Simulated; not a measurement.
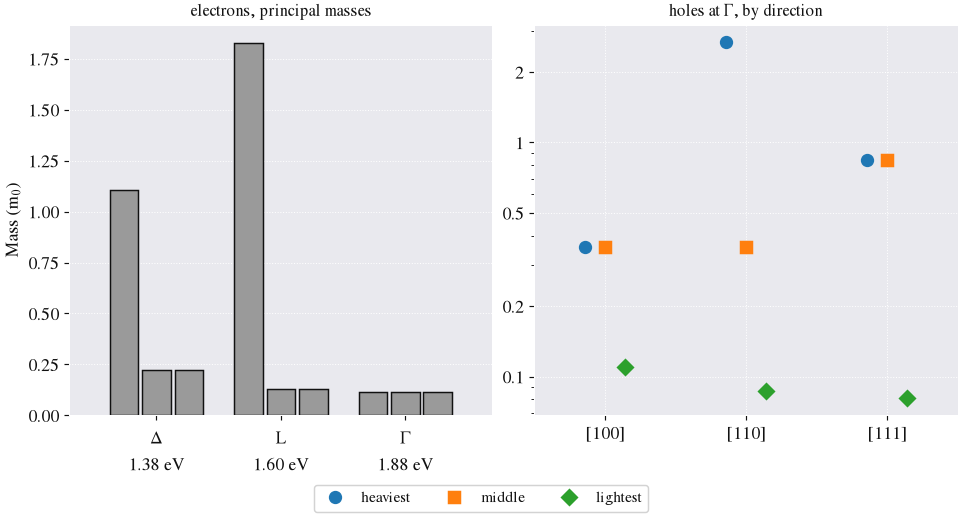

Effective masses at the band extrema of zincblende GaP, space group F-43m, 2 atoms in the primitive cell, in a cell relaxed beforehand (cubic a = 5.391 Å), in units of the free-electron mass, from finite differences of the levels. Left, the three principal masses of each conduction valley, with its energy above the valence top; right, the masses of the bands that meet at the valence top. Δ is the valley on the line from Γ to X.

Method: LDA, all-electron LAPW, no spin polarisation, no spin-orbit coupling, 8×8×8 k mesh, fixed occupations.

Question: What are the masses of the lowest valley?

Answer: It lies at Δ, 1.38 eV above the valence top, with one mass of 1.11 and two of 0.221. Its 6 equivalent valleys give a density-of-states mass N^(2/3) (m1 m2 m3)^(1/3) = 1.25, and averaged over them a conductivity mass 3/(1/m1 + 1/m2 + 1/m3) = 0.302.

Question: How do the hole masses depend on direction?

Answer: Along [100] 0.357, 0.357 and 0.11; along [110] 2.67, 0.357 and 0.0871; along [111] 0.845, 0.845 and 0.0814.

| valley | energy (eV) | valleys | m1 | m2 | m3 |
| --- | --- | --- | --- | --- | --- |
| Δ | 1.38 | 6 | 1.11 | 0.221 | 0.221 |
| L | 1.60 | 4 | 1.83 | 0.131 | 0.131 |
| Γ | 1.88 | 1 | 0.114 | 0.114 | 0.114 |

Measured GaP has its conduction bottom near X; the order of its valleys hangs on the functional and the volume. LDA, GGA and most meta-GGA functionals understate gaps. Without spin-orbit coupling the bands that meet at the top aren't the heavy and light holes of experiment. An understated gap makes light masses too light.

Timing: a run of the calculation behind this (2 atoms in its input) took 8.5 s on one thread of Intel Xeon 6975P-C (Granite Rapids), with a peak memory of 0.32 GiB. Launch command: `dft run input.yaml --threads 1 --pin off --max-ram 3072MiB --backend cpu --events-out ev --progress --plain --runs-dir out`. The host was shared, and the program was a development build.
